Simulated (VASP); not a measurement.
# Electron bands of SnSe, by element

SnSe, orthorhombic, space group Pnma (No. 62); a = 11.968 Å, b = 4.233 Å and c = 4.823 Å. Computed with r²SCAN in VASP (2 × 6 × 5 k-points). The size of the dots shows how much of each state lies on each element, as shares of the weight projected on atoms.

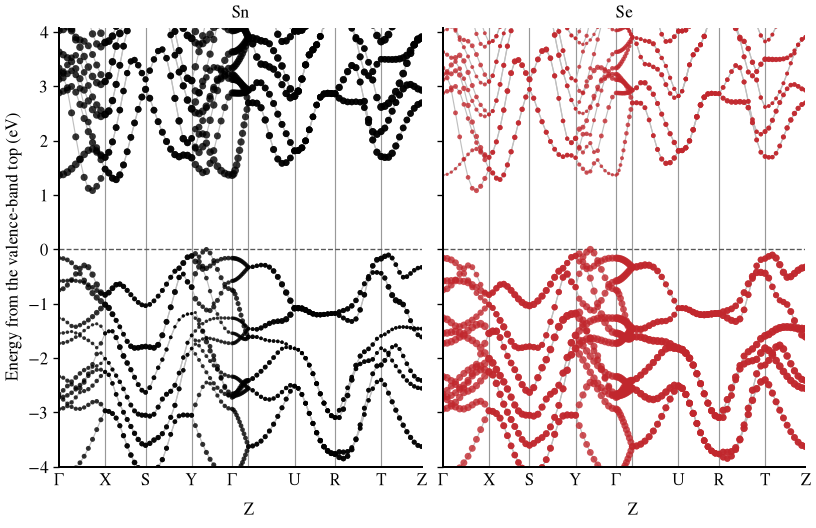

At the valence-band top, between Y and Γ (about 36 % of the way from Y), 68 % of the weight lies on Se and 32 % on Sn. At the conduction-band bottom, between X and Γ (about 27 % of the way from X), 65 % of the weight lies on Sn and 35 % on Se. On the lines shown, the highest filled state is between Y and Γ (about 36 % of the way from Y), the lowest empty one between X and Γ (about 27 % of the way from X). The gap between them is 1.08 eV and indirect; the smallest vertical gap is 1.43 eV, between Y and Γ (about 36 % of the way from Y). No spin–orbit coupling is included, which for Sn changes the bands noticeably.

Measured cost: 3.4 min on 8 MPI ranks of Intel Xeon 6975P-C (Granite Rapids), shared host (VASP, SCF and bands, r2SCAN, SnSe, 8 atoms, k-mesh 2×6×5, cutoff 400 eV).
